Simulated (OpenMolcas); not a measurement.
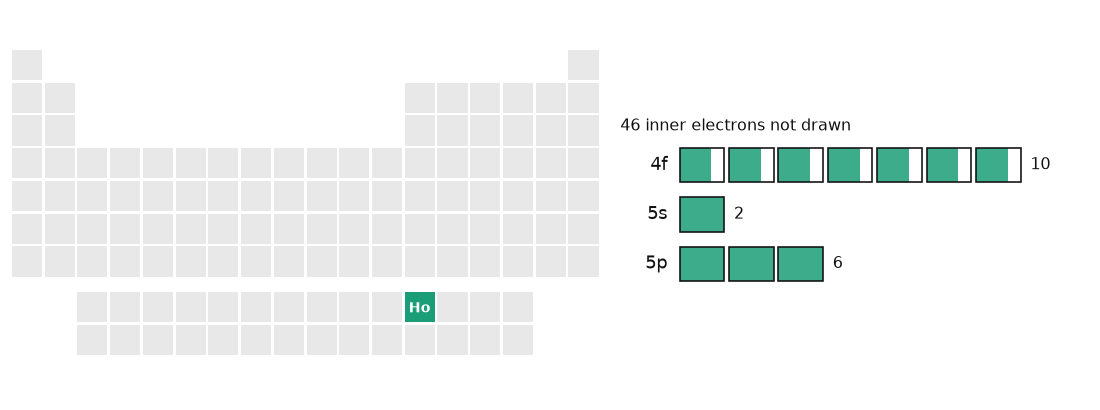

Figure 1. Left, the place of holmium in the periodic table; right, the outer shells of the leading configuration of the lowest level: a box for each of the 2l + 1 orbitals, shaded by the share of the shell that is filled, with the electron count at the right.

**Multiconfigurational calculation for Ho³⁺ (part 1 of 2)**

System: Ho³⁺, among 8 point charges of −1 e at 2.44 Å, square antiprism (D4d), axial distortion 0.92, whose field is part of the energies.
Method: state-averaged CASSCF, active space 10 electrons in the shell 4f, basis ANO-RCC-VDZP, DKH2 scalar Hamiltonian, spin-orbit coupling by RASSI with atomic mean-field integrals (OpenMolcas).

## Input file
```
&GATEWAY
Coord
1

Ho 0.0 0.0 0.0
Basis=ANO-RCC-VDZP
Group=NoSym
NoMove
AngMom=0.0 0.0 0.0
AMFI
XField
8 Angstrom 0
1.793590 0.742929 1.478070 -1.000000
-0.742929 1.793590 1.478070 -1.000000
-1.793590 -0.742929 1.478070 -1.000000
0.742929 -1.793590 1.478070 -1.000000
1.793590 -0.742929 -1.478070 -1.000000
0.742929 1.793590 -1.478070 -1.000000
-1.793590 0.742929 -1.478070 -1.000000
-0.742929 -1.793590 -1.478070 -1.000000
&SEWARD
&RASSCF
FileOrb=start.orb
Symmetry=1
Spin=5
nActEl=10 0 0
Inactive=27
Ras2=7
CIRoot=35 35 1
SDav=35
CIMx=300
Iter=120 100
PrWF=0.3
OrbListing=Nothing
MaxOrb=0
>>> COPY $Project.JobIph JOB001
&RASSCF
FileOrb=start.orb
Symmetry=1
Spin=3
nActEl=10 0 0
Inactive=27
Ras2=7
CIRoot=162 162 1
SDav=210
CIMx=300
Iter=120 100
PrWF=0.3
OrbListing=Nothing
MaxOrb=0
CIOnly
>>> COPY $Project.JobIph JOB002
&RASSCF
FileOrb=start.orb
Symmetry=1
Spin=1
nActEl=10 0 0
Inactive=27
Ras2=7
CIRoot=162 162 1
SDav=196
CIMx=300
Iter=120 100
PrWF=0.3
OrbListing=Nothing
MaxOrb=0
CIOnly
>>> COPY $Project.JobIph JOB003
&RASSI
NrOfJobIphs=3 30 106 31
1 2 3 4 5 6 7 8 9 10 11 12 13 14 15 16 17 18 19 20 21 22 23 24 25 26 27
28 29 30
1 2 3 4 5 6 7 8 9 10 11 12 13 14 15 16 17 18 19 20 21 22 23 24 25 26 27
28 29 30 31 32 33 34 35 36 37 38 39 40 41 42 43 44 45 46 47 48 49 50 51
52 53 54 55 56 57 58 59 60 61 62 63 64 65 66 67 68 69 70 71 72 73 74 75
76 77 78 79 80 81 82 83 84 85 86 87 88 89 90 91 92 93 94 95 96 97 98 99
100 101 102 103 104 105 106
1 2 3 4 5 6 7 8 9 10 11 12 13 14 15 16 17 18 19 20 21 22 23 24 25 26 27
28 29 30 31
IphNames
JOB001
JOB002
JOB003
EJob
SpinOrbit
DIPRint=1.0
SOCoupling=1000.0
Subsets=2
Property=9
'ANGMOM' 1 'ANGMOM' 2 'ANGMOM' 3 'MLTPL  1' 1 'MLTPL  1' 2 'MLTPL  1' 3
'AMFI' 1 'AMFI' 2 'AMFI' 3
SOProperty=3
'ANGMOM' 1 'ANGMOM' 2 'ANGMOM' 3
```

The file start.orb holds starting orbitals from an earlier step. A driver script formed the levels outside the program, from RASSI's spin-orbit matrix and the active-space energies, averaged over the components of each term or state.

Command:
```bash
OMP_NUM_THREADS=1 MOLCAS_MEM=2252 MOLCAS_PROJECT=a pymolcas a.inp > a.log  # once for each step of the input, in one work folder
```

## Output (extracts)
```
--- SEWARD ---
Basis set label: HO.ANO-RCC...7S6P4D2F1G.

      Electronic valence basis set:
      ------------------
      Associated Effective Charge  67.000000 au
      Associated Actual Charge     67.000000 au
      Nuclear Model: Point charge

      Shell  nPrim  nBasis  Cartesian Spherical Contaminant
         s      25       7        X
         p      22       6        X
         d      15       4                 X
         f      11       2                 X
         g       4       1                 X
                  Relativistic Douglas-Kroll-Hess integrals:
                    - DKH order of Hamiltonian: 2
                    - DKH order of Properties : 0
                  Atomic mean-field integrals
--- RASSCF ---
Wave function specifications:
      -----------------------------

      Number of closed shell electrons          54
      Number of electrons in active shells      10
      Max number of holes in RAS1 space          0
      Max nr of electrons in RAS3 space          0
      Number of inactive orbitals               27
      Number of active orbitals                  7
      Number of secondary orbitals              34
      Spin quantum number                      2.0
      State symmetry                             1
Orbital specifications:
      -----------------------

      Symmetry species                           1
                                                 a
      Frozen orbitals                            0
      Inactive orbitals                         27
      Active orbitals                            7
      RAS1 orbitals                              0
      RAS2 orbitals                              7
      RAS3 orbitals                              0
      Secondary orbitals                        34
      Deleted orbitals                           0
      Number of basis functions                 68
      Number of CSFs                            35
      Number of root(s) required                35
      Iter CI   SX   CI       RASSCF       Energy    max ROT     max BLB   max BLB  Level Ln srch  Step   QN
          iter iter root      energy       change     param      element    value   shift minimum  type update
 Nr of preliminary CI iterations:   1
      Total energies have been shifted. Add               -12000.00 au
        1   1    8    0  -608.54442209    0.00E+00  -6.73E-02   33  58 1  3.17E-01*  0.00   0.00    SX    NO
        2   1    9    0  -608.58619879   -4.18E-02* -6.88E-02   28  53 1 -3.02E-01*  0.16   0.00    SX    NO
        3   1    8    0  -608.59530825   -9.11E-03*  6.51E-02   33  58 1  2.97E-01*  0.00   0.00    SX    NO
        4   1    9    0  -608.59957612   -4.27E-03*  6.40E-02   34  59 1 -2.79E-01*  0.15   0.00    SX    NO
        5   1    8    0  -608.60377265   -4.20E-03*  4.62E-02   34  59 1  2.84E-01*  0.00   0.51    SX   YES
        6   1    9    0  -608.66931193   -6.55E-02*  1.49E-02   28  53 1 -1.29E-01*  0.01   0.68    QN   YES
        7   1    7    0  -608.68768542   -1.84E-02* -3.14E-04   25  40 1  1.58E-03*  0.00   1.00    QN   YES
        8   1    6    0  -608.68769105   -5.63E-06* -6.65E-05   25  40 1  2.56E-04*  0.00   1.13    QN   YES
        9   1    5    0  -608.68769117   -1.19E-07*  1.99E-05   30  38 1 -1.87E-05   0.00   0.94    QN   YES
       10   1    4    0  -608.68769117   -1.56E-09   2.01E-06   33  43 1 -2.14E-06   0.00   0.95    QN   YES
      Convergence after 10 iterations
       11   1    4    0  -608.68769117   -4.18E-11   2.01E-06   33  48 1  9.55E-07   0.00   0.95    QN   YES
      Natural orbitals and occupation numbers for root  1
      sym 1:   1.500000   1.272048   1.500000   1.455904   1.500000   1.272048   1.500000
      Natural orbitals and occupation numbers for root  2
      sym 1:   1.500000   1.272048   1.500000   1.455904   1.500000   1.272048   1.500000
      Natural orbitals and occupation numbers for root  3
      sym 1:   1.500000   1.500000   1.000000   2.000000   1.000000   1.500000   1.500000
::    RASSCF root number  1 Total energy: -12608.76893399
::    RASSCF root number  2 Total energy: -12608.76893392
::    RASSCF root number  3 Total energy: -12608.76892174
::    RASSCF root number  4 Total energy: -12608.76892174
::    RASSCF root number  5 Total energy: -12608.76878497
::    RASSCF root number  6 Total energy: -12608.76878497
::    RASSCF root number  7 Total energy: -12608.76877254
::    RASSCF root number  8 Total energy: -12608.76877254
::    RASSCF root number  9 Total energy: -12608.76851954
::    RASSCF root number 10 Total energy: -12608.76851954
::    RASSCF root number 11 Total energy: -12608.76830121
::    RASSCF root number 12 Total energy: -12608.76830121
::    RASSCF root number 13 Total energy: -12608.76821644
::    RASSCF root number 14 Total energy: -12608.68797860
::    RASSCF root number 15 Total energy: -12608.68797860
::    RASSCF root number 16 Total energy: -12608.68793117
::    RASSCF root number 17 Total energy: -12608.68793117
::    RASSCF root number 18 Total energy: -12608.68786464
::    RASSCF root number 19 Total energy: -12608.68770312
::    RASSCF root number 20 Total energy: -12608.68711569
::    RASSCF root number 21 Total energy: -12608.68711569
::    RASSCF root number 22 Total energy: -12608.64186196
::    RASSCF root number 23 Total energy: -12608.64172539
::    RASSCF root number 24 Total energy: -12608.64172536
::    RASSCF root number 25 Total energy: -12608.64166264
::    RASSCF root number 26 Total energy: -12608.64166264
::    RASSCF root number 27 Total energy: -12608.64118007
::    RASSCF root number 28 Total energy: -12608.64118007
::    RASSCF root number 29 Total energy: -12608.64085350
::    RASSCF root number 30 Total energy: -12608.64085350
--- RASSCF ---
Wave function specifications:
      -----------------------------

      Number of closed shell electrons          54
      Number of electrons in active shells      10
      Max number of holes in RAS1 space          0
      Max nr of electrons in RAS3 space          0
      Number of inactive orbitals               27
      Number of active orbitals                  7
      Number of secondary orbitals              34
      Spin quantum number                      1.0
      State symmetry                             1
Orbital specifications:
      -----------------------

      Symmetry species                           1
                                                 a
      Frozen orbitals                            0
      Inactive orbitals                         27
      Active orbitals                            7
      RAS1 orbitals                              0
      RAS2 orbitals                              7
      RAS3 orbitals                              0
      Secondary orbitals                        34
      Deleted orbitals                           0
      Number of basis functions                 68
      Number of CSFs                           210
      Number of root(s) required               162
      Iter CI   SX   CI       RASSCF       Energy    max ROT     max BLB   max BLB  Level Ln srch  Step   QN
          iter iter root      energy       change     param      element    value   shift minimum  type update
 Nr of preliminary CI iterations:   1
        1   1    0    0-12608.57767419    0.00E+00   0.00E+00   33  58 1 -9.16E-03*  0.00   0.00    SX    NO
      Natural orbitals and occupation numbers for root  1
      sym 1:   1.443964   1.422486   1.443964   1.399911   1.433594   1.422486   1.433594
      Natural orbitals and occupation numbers for root  2
      sym 1:   1.443965   1.422486   1.443965   1.399909   1.433595   1.422486   1.433594
      Natural orbitals and occupation numbers for root  3
      sym 1:   1.444621   1.418675   1.477594   1.389389   1.406897   1.418675   1.444150
::    RASSCF root number  1 Total energy: -12608.67225999
::    RASSCF root number  2 Total energy: -12608.67225982
::    RASSCF root number  3 Total energy: -12608.67225932
::    RASSCF root number  4 Total energy: -12608.67225932
::    RASSCF root number  5 Total energy: -12608.67224822
::    RASSCF root number  6 Total energy: -12608.67224822
::    RASSCF root number  7 Total energy: -12608.67223945
::    RASSCF root number  8 Total energy: -12608.67223945
::    RASSCF root number  9 Total energy: -12608.67223686
::    RASSCF root number 10 Total energy: -12608.67223686
::    RASSCF root number 11 Total energy: -12608.67223225
::    RASSCF root number 12 Total energy: -12608.67219150
::    RASSCF root number 13 Total energy: -12608.67219150
::    RASSCF root number 14 Total energy: -12608.67212239
::    RASSCF root number 15 Total energy: -12608.67212239
::    RASSCF root number 16 Total energy: -12608.64564992
::    RASSCF root number 17 Total energy: -12608.64564969
::    RASSCF root number 18 Total energy: -12608.64552230
::    RASSCF root number 19 Total energy: -12608.64552230
::    RASSCF root number 20 Total energy: -12608.64549800
::    RASSCF root number 21 Total energy: -12608.64549800
::    RASSCF root number 22 Total energy: -12608.64525831
::    RASSCF root number 23 Total energy: -12608.64525831
::    RASSCF root number 24 Total energy: -12608.64499263
::    RASSCF root number 25 Total energy: -12608.64499263
::    RASSCF root number 26 Total energy: -12608.64488152
::    RASSCF root number 27 Total energy: -12608.63529192
::    RASSCF root number 28 Total energy: -12608.63529191
::    RASSCF root number 29 Total energy: -12608.63519081
::    RASSCF root number 30 Total energy: -12608.63519081
--- RASSCF ---
Wave function specifications:
      -----------------------------

      Number of closed shell electrons          54
      Number of electrons in active shells      10
      Max number of holes in RAS1 space          0
      Max nr of electrons in RAS3 space          0
      Number of inactive orbitals               27
      Number of active orbitals                  7
      Number of secondary orbitals              34
      Spin quantum number                      0.0
      State symmetry                             1
Orbital specifications:
      -----------------------

      Symmetry species                           1
                                                 a
      Frozen orbitals                            0
      Inactive orbitals                         27
      Active orbitals                            7
      RAS1 orbitals                              0
      RAS2 orbitals                              7
      RAS3 orbitals                              0
      Secondary orbitals                        34
      Deleted orbitals                           0
      Number of basis functions                 68
      Number of CSFs                           196
      Number of root(s) required               162
      Iter CI   SX   CI       RASSCF       Energy    max ROT     max BLB   max BLB  Level Ln srch  Step   QN
          iter iter root      energy       change     param      element    value   shift minimum  type update
 Nr of preliminary CI iterations:   1
        1   1    0    0-12608.49608596    0.00E+00   0.00E+00   33  58 1 -1.59E-02*  0.00   0.00    SX    NO
      Natural orbitals and occupation numbers for root  1
      sym 1:   1.577611   1.316673   1.582144   1.047145   1.582144   1.316673   1.577611
      Natural orbitals and occupation numbers for root  2
      sym 1:   1.265698   1.346602   1.783233   1.113722   1.596473   1.369625   1.524646
      Natural orbitals and occupation numbers for root  3
      sym 1:   1.783233   1.346602   1.265698   1.113722   1.596473   1.369625   1.524646
::    RASSCF root number  1 Total energy: -12608.61364888
::    RASSCF root number  2 Total energy: -12608.61361747
::    RASSCF root number  3 Total energy: -12608.61361747
::    RASSCF root number  4 Total energy: -12608.61353110
::    RASSCF root number  5 Total energy: -12608.61353110
::    RASSCF root number  6 Total energy: -12608.61341042
::    RASSCF root number  7 Total energy: -12608.61341042
::    RASSCF root number  8 Total energy: -12608.61328139
::    RASSCF root number  9 Total energy: -12608.61328125
::    RASSCF root number 10 Total energy: -12608.61316468
::    RASSCF root number 11 Total energy: -12608.61316468
::    RASSCF root number 12 Total energy: -12608.61306500
::    RASSCF root number 13 Total energy: -12608.61306500
::    RASSCF root number 14 Total energy: -12608.61295898
::    RASSCF root number 15 Total energy: -12608.61295898
::    RASSCF root number 16 Total energy: -12608.61278198
::    RASSCF root number 17 Total energy: -12608.61278198
::    RASSCF root number 18 Total energy: -12608.59591654
::    RASSCF root number 19 Total energy: -12608.59577804
::    RASSCF root number 20 Total energy: -12608.59577804
::    RASSCF root number 21 Total energy: -12608.59542028
::    RASSCF root number 22 Total energy: -12608.59542028
::    RASSCF root number 23 Total energy: -12608.58272249
::    RASSCF root number 24 Total energy: -12608.58272249
::    RASSCF root number 25 Total energy: -12608.58229785
::    RASSCF root number 26 Total energy: -12608.58229750
::    RASSCF root number 27 Total energy: -12608.58220118
::    RASSCF root number 28 Total energy: -12608.58220118
::    RASSCF root number 29 Total energy: -12608.58161767
::    RASSCF root number 30 Total energy: -12608.58161767
```

(Continued in part 2.) Outcome of the run: converged.

Timing: the OpenMolcas run behind this needed 72 s of wall time on one thread of Arm Neoverse V1. The host was shared with other jobs, which can slow a run.
